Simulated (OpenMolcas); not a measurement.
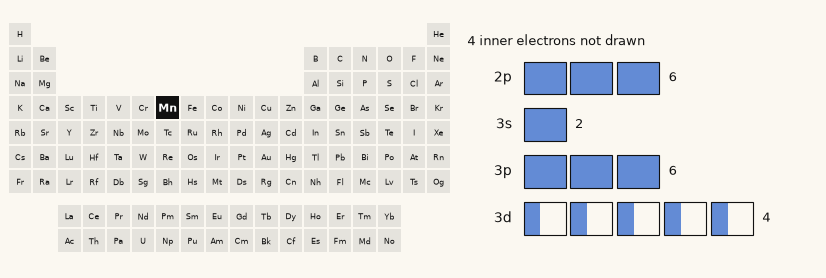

Fig. 1: Left, the place of manganese in the periodic table; right, the outer shells of the leading configuration of the lowest level: a box for each of the 2l + 1 orbitals, shaded by the share of the shell that is filled, with the electron count at the right.

**Run report: Mn³⁺, multiconfigurational calculation (part 1 of 2)**

- system: Mn³⁺, among 6 point charges of −2 e at 2.01 Å, tetragonal octahedron (D4h), axial distortion 1.13, whose field is part of the energies.
- method: state-averaged CASSCF, active space 4 electrons in the shell 3d, basis ANO-RCC-VDZP, DKH2 scalar Hamiltonian, spin-orbit coupling by RASSI with atomic mean-field integrals (OpenMolcas)

Input file:
```
&GATEWAY
Coord
1

Mn 0.0 0.0 0.0
Basis=ANO-RCC-VDZP
Group=XYZ
NoMove
AngMom=0.0 0.0 0.0
AMFI
XField
3 Angstrom 0
2.010000 0.000000 0.000000 -2.000000
0.000000 2.010000 0.000000 -2.000000
0.000000 0.000000 2.271300 -2.000000
&SEWARD
&RASSCF
FileOrb=start.orb
Symmetry=1
Spin=5
nActEl=4 0 0
Inactive=3 6
Ras2=5 0
CIRoot=5 5 1
SDav=5
CIMx=300
Iter=120 100
PrWF=0.3
OrbListing=Nothing
MaxOrb=0
>>> COPY $Project.JobIph JOB001
&RASSCF
FileOrb=start.orb
Symmetry=1
Spin=3
nActEl=4 0 0
Inactive=3 6
Ras2=5 0
CIRoot=45 45 1
SDav=45
CIMx=300
Iter=120 100
PrWF=0.3
OrbListing=Nothing
MaxOrb=0
>>> COPY $Project.JobIph JOB002
&RASSCF
FileOrb=start.orb
Symmetry=1
Spin=1
nActEl=4 0 0
Inactive=3 6
Ras2=5 0
CIRoot=50 50 1
SDav=50
CIMx=300
Iter=120 100
PrWF=0.3
OrbListing=Nothing
MaxOrb=0
>>> COPY $Project.JobIph JOB003
&RASSI
NrOfJobIphs=3 5 45 50
1 2 3 4 5
1 2 3 4 5 6 7 8 9 10 11 12 13 14 15 16 17 18 19 20 21 22 23 24 25 26 27
28 29 30 31 32 33 34 35 36 37 38 39 40 41 42 43 44 45
1 2 3 4 5 6 7 8 9 10 11 12 13 14 15 16 17 18 19 20 21 22 23 24 25 26 27
28 29 30 31 32 33 34 35 36 37 38 39 40 41 42 43 44 45 46 47 48 49 50
IphNames
JOB001
JOB002
JOB003
EJob
SpinOrbit
DIPRint=1.0
SOCoupling=1000.0
Subsets=2
Property=9
'ANGMOM' 1 'ANGMOM' 2 'ANGMOM' 3 'MLTPL  1' 1 'MLTPL  1' 2 'MLTPL  1' 3
'AMFI' 1 'AMFI' 2 'AMFI' 3
SOProperty=3
'ANGMOM' 1 'ANGMOM' 2 'ANGMOM' 3
```

The file start.orb holds starting orbitals from an earlier step. A driver script formed the levels outside the program, from RASSI's spin-orbit matrix and the active-space energies, averaged over the components of each term or state.

Command:
```bash
OMP_NUM_THREADS=1 MOLCAS_MEM=1689 MOLCAS_PROJECT=a pymolcas a.inp > a.log  # once for each step of the input, in one work folder
```

Output (extracts):
```
--- SEWARD ---
Basis set label: MN.ANO-RCC...5S4P2D1F.

      Electronic valence basis set:
      ------------------
      Associated Effective Charge  25.000000 au
      Associated Actual Charge     25.000000 au
      Nuclear Model: Point charge

      Shell  nPrim  nBasis  Cartesian Spherical Contaminant
         s      21       5        X
         p      15       4        X
         d      10       2                 X
         f       6       1                 X
                  Relativistic Douglas-Kroll-Hess integrals:
                    - DKH order of Hamiltonian: 2
                    - DKH order of Properties : 0
                  Atomic mean-field integrals
--- RASSCF ---
Wave function specifications:
      -----------------------------

      Number of closed shell electrons          18
      Number of electrons in active shells       4
      Max number of holes in RAS1 space          0
      Max nr of electrons in RAS3 space          0
      Number of inactive orbitals                9
      Number of active orbitals                  5
      Number of secondary orbitals              20
      Spin quantum number                      2.0
      State symmetry                             1
Orbital specifications:
      -----------------------

      Symmetry species                           1   2
                                                ag  au
      Frozen orbitals                            0   0
      Inactive orbitals                          3   6
      Active orbitals                            5   0
      RAS1 orbitals                              0   0
      RAS2 orbitals                              5   0
      RAS3 orbitals                              0   0
      Secondary orbitals                         7  13
      Deleted orbitals                           0   0
      Number of basis functions                 15  19
      Number of CSFs                             5
      Number of root(s) required                 5
      Iter CI   SX   CI       RASSCF       Energy    max ROT     max BLB   max BLB  Level Ln srch  Step   QN
          iter iter root      energy       change     param      element    value   shift minimum  type update
 Nr of preliminary CI iterations:   1
      Total energies have been shifted. Add                -1000.00 au
        1   1    7    0  -164.33986163    0.00E+00  -1.85E-01*   5  11 2 -3.38E-01*  0.04   0.00    SX    NO
        2   1    7    0  -164.49495859   -1.55E-01*  5.59E-02    6  12 2  2.27E-01*  0.32   0.00    SX    NO
        3   1    6    0  -164.51621238   -2.13E-02* -2.48E-02    5  11 2 -6.40E-02*  0.20   0.00    SX    NO
        4   1    6    0  -164.51893622   -2.72E-03*  1.06E-02    6  12 2  3.21E-02*  0.25   0.00    SX    NO
        5   1    6    0  -164.51949119   -5.55E-04* -3.20E-03    5  11 2 -1.32E-02*  0.22   0.70    QN   YES
        6   1    5    0  -164.51961601   -1.25E-04* -6.33E-05    2  11 2  8.93E-05   0.23   1.01    QN   YES
        7   1    4    0  -164.51961603   -1.38E-08*  2.43E-05    6   9 2 -1.84E-05   0.23   1.01    QN   YES
        8   1    3    0  -164.51961603   -3.57E-10  -4.57E-06    6  12 2  5.23E-06   0.23   0.86    QN   YES
      Convergence after  8 iterations
        9   1    3    0  -164.51961603   -2.64E-11  -4.57E-06    6  12 2  4.18E-07   0.23   0.86    QN   YES
      Natural orbitals and occupation numbers for root  1
      sym 1:   1.000000   1.000000   1.000000   1.000000  -0.000000
      Natural orbitals and occupation numbers for root  2
      sym 1:   0.000000   1.000000   1.000000   1.000000   1.000000
      Natural orbitals and occupation numbers for root  3
      sym 1:   1.000000   1.000000   0.000000   1.000000   1.000000
::    RASSCF root number  1 Total energy:  -1164.53644865
::    RASSCF root number  2 Total energy:  -1164.52116031
::    RASSCF root number  3 Total energy:  -1164.51859711
::    RASSCF root number  4 Total energy:  -1164.51093704
::    RASSCF root number  5 Total energy:  -1164.51093704
--- RASSCF ---
Wave function specifications:
      -----------------------------

      Number of closed shell electrons          18
      Number of electrons in active shells       4
      Max number of holes in RAS1 space          0
      Max nr of electrons in RAS3 space          0
      Number of inactive orbitals                9
      Number of active orbitals                  5
      Number of secondary orbitals              20
      Spin quantum number                      1.0
      State symmetry                             1
Orbital specifications:
      -----------------------

      Symmetry species                           1   2
                                                ag  au
      Frozen orbitals                            0   0
      Inactive orbitals                          3   6
      Active orbitals                            5   0
      RAS1 orbitals                              0   0
      RAS2 orbitals                              5   0
      RAS3 orbitals                              0   0
      Secondary orbitals                         7  13
      Deleted orbitals                           0   0
      Number of basis functions                 15  19
      Number of CSFs                            45
      Number of root(s) required                45
      Iter CI   SX   CI       RASSCF       Energy    max ROT     max BLB   max BLB  Level Ln srch  Step   QN
          iter iter root      energy       change     param      element    value   shift minimum  type update
 Nr of preliminary CI iterations:   1
      Total energies have been shifted. Add                -1000.00 au
        1   1    5    0  -164.35557259    0.00E+00  -1.63E-02    5  12 1 -1.78E-02*  0.22   0.00    SX    NO
        2   1    6    0  -164.35668684   -1.11E-03*  3.66E-03    5  11 2 -1.86E-02*  0.20   0.00    SX    NO
        3   1    6    0  -164.35680828   -1.21E-04* -2.43E-03    4  12 2  5.13E-03*  0.20   0.00    SX    NO
        4   1    6    0  -164.35683025   -2.20E-05* -9.65E-04    6  10 2 -2.98E-03*  0.20   0.00    SX    NO
        5   1    6    0  -164.35683468   -4.43E-06* -3.23E-04    4  12 2  1.25E-03*  0.20   0.69    QN   YES
        6   1    3    0  -164.35683586   -1.18E-06*  4.93E-06    6  10 2 -1.28E-05   0.20   1.00    QN   YES
        7   1    3    0  -164.35683586   -3.00E-10  -9.84E-07    6  10 2 -3.14E-06   0.20   1.23    QN   YES
      Convergence after  7 iterations
        8   1    3    0  -164.35683586   -9.09E-12  -9.84E-07    4  12 2  5.00E-08   0.20   1.23    QN   YES
      Natural orbitals and occupation numbers for root  1
      sym 1:   0.994983   1.003646   0.306140   1.597711   0.097519
      Natural orbitals and occupation numbers for root  2
      sym 1:   0.306140   1.597711   0.994983   0.097519   1.003646
      Natural orbitals and occupation numbers for root  3
      sym 1:   0.628561   0.989215   1.326701   0.066306   0.989215
::    RASSCF root number  1 Total energy:  -1164.42918236
::    RASSCF root number  2 Total energy:  -1164.42918236
::    RASSCF root number  3 Total energy:  -1164.42656071
::    RASSCF root number  4 Total energy:  -1164.42493271
::    RASSCF root number  5 Total energy:  -1164.41870236
::    RASSCF root number  6 Total energy:  -1164.41604613
::    RASSCF root number  7 Total energy:  -1164.41604613
::    RASSCF root number  8 Total energy:  -1164.41452777
::    RASSCF root number  9 Total energy:  -1164.41309607
::    RASSCF root number 10 Total energy:  -1164.41209762
::    RASSCF root number 11 Total energy:  -1164.41209762
::    RASSCF root number 12 Total energy:  -1164.40595056
::    RASSCF root number 13 Total energy:  -1164.40450832
::    RASSCF root number 14 Total energy:  -1164.40256167
::    RASSCF root number 15 Total energy:  -1164.40256167
::    RASSCF root number 16 Total energy:  -1164.40148122
::    RASSCF root number 17 Total energy:  -1164.39573812
::    RASSCF root number 18 Total energy:  -1164.39573812
::    RASSCF root number 19 Total energy:  -1164.39398220
::    RASSCF root number 20 Total energy:  -1164.38895927
::    RASSCF root number 21 Total energy:  -1164.38895927
::    RASSCF root number 22 Total energy:  -1164.38786901
::    RASSCF root number 23 Total energy:  -1164.38782152
::    RASSCF root number 24 Total energy:  -1164.38589696
::    RASSCF root number 25 Total energy:  -1164.38394651
::    RASSCF root number 26 Total energy:  -1164.38394651
::    RASSCF root number 27 Total energy:  -1164.38160849
::    RASSCF root number 28 Total energy:  -1164.37474908
::    RASSCF root number 29 Total energy:  -1164.37344472
::    RASSCF root number 30 Total energy:  -1164.37344472
--- RASSCF ---
Wave function specifications:
      -----------------------------

      Number of closed shell electrons          18
      Number of electrons in active shells       4
      Max number of holes in RAS1 space          0
      Max nr of electrons in RAS3 space          0
      Number of inactive orbitals                9
      Number of active orbitals                  5
      Number of secondary orbitals              20
      Spin quantum number                      0.0
      State symmetry                             1
Orbital specifications:
      -----------------------

      Symmetry species                           1   2
                                                ag  au
      Frozen orbitals                            0   0
      Inactive orbitals                          3   6
      Active orbitals                            5   0
      RAS1 orbitals                              0   0
      RAS2 orbitals                              5   0
      RAS3 orbitals                              0   0
      Secondary orbitals                         7  13
      Deleted orbitals                           0   0
      Number of basis functions                 15  19
      Number of CSFs                            50
      Number of root(s) required                50
      Iter CI   SX   CI       RASSCF       Energy    max ROT     max BLB   max BLB  Level Ln srch  Step   QN
          iter iter root      energy       change     param      element    value   shift minimum  type update
 Nr of preliminary CI iterations:   1
      Total energies have been shifted. Add                -1000.00 au
        1   1    5    0  -164.27607943    0.00E+00   8.12E-03    5  12 1 -8.82E-03*  0.20   0.00    SX    NO
        2   1    6    0  -164.27635783   -2.78E-04* -1.96E-03    4  12 2 -9.48E-03*  0.19   0.00    SX    NO
        3   1    6    0  -164.27638975   -3.19E-05*  1.27E-03    4  12 2  2.74E-03*  0.19   0.00    SX    NO
        4   1    6    0  -164.27639577   -6.02E-06*  5.23E-04    4  12 2 -1.58E-03*  0.19   0.00    SX    NO
        5   1    5    0  -164.27639704   -1.27E-06* -1.76E-04    4  12 2  6.85E-04*  0.19   0.68    QN   YES
        6   1    3    0  -164.27639739   -3.54E-07* -2.10E-06    5  11 2 -6.64E-06   0.19   1.00    QN   YES
        7   1    3    0  -164.27639739   -7.16E-11  -5.33E-07    6  10 2 -1.52E-06   0.19   1.29    QN   YES
      Convergence after  7 iterations
        8   1    3    0  -164.27639739   -4.09E-12  -5.33E-07    4  12 2  4.30E-08   0.19   1.29    QN   YES
      Natural orbitals and occupation numbers for root  1
      sym 1:   0.409332   1.313746   0.789085   0.174092   1.313746
      Natural orbitals and occupation numbers for root  2
      sym 1:   1.062173   1.579017   0.336444   0.093746   0.928619
      Natural orbitals and occupation numbers for root  3
      sym 1:   0.336444   0.928619   1.062173   0.093746   1.579017
::    RASSCF root number  1 Total energy:  -1164.37816447
::    RASSCF root number  2 Total energy:  -1164.37789396
::    RASSCF root number  3 Total energy:  -1164.37789396
::    RASSCF root number  4 Total energy:  -1164.37565601
::    RASSCF root number  5 Total energy:  -1164.36917318
::    RASSCF root number  6 Total energy:  -1164.36609051
::    RASSCF root number  7 Total energy:  -1164.36609051
::    RASSCF root number  8 Total energy:  -1164.36397601
::    RASSCF root number  9 Total energy:  -1164.36320821
::    RASSCF root number 10 Total energy:  -1164.36196366
::    RASSCF root number 11 Total energy:  -1164.36114359
::    RASSCF root number 12 Total energy:  -1164.36085550
::    RASSCF root number 13 Total energy:  -1164.36085550
::    RASSCF root number 14 Total energy:  -1164.35423258
::    RASSCF root number 15 Total energy:  -1164.35231134
::    RASSCF root number 16 Total energy:  -1164.35150194
::    RASSCF root number 17 Total energy:  -1164.35150194
::    RASSCF root number 18 Total energy:  -1164.34546877
::    RASSCF root number 19 Total energy:  -1164.33974291
::    RASSCF root number 20 Total energy:  -1164.33934349
::    RASSCF root number 21 Total energy:  -1164.33618033
::    RASSCF root number 22 Total energy:  -1164.33618033
::    RASSCF root number 23 Total energy:  -1164.32153464
::    RASSCF root number 24 Total energy:  -1164.31608521
::    RASSCF root number 25 Total energy:  -1164.31398701
::    RASSCF root number 26 Total energy:  -1164.30685039
::    RASSCF root number 27 Total energy:  -1164.30685039
::    RASSCF root number 28 Total energy:  -1164.30415444
::    RASSCF root number 29 Total energy:  -1164.28625757
::    RASSCF root number 30 Total energy:  -1164.28479974
```

(Continued in part 2.) Outcome of the run: converged.

Cost: the OpenMolcas run behind this took 22 s (wall time) on one thread of Arm Neoverse V1. The host was shared with other jobs, which can slow a run.
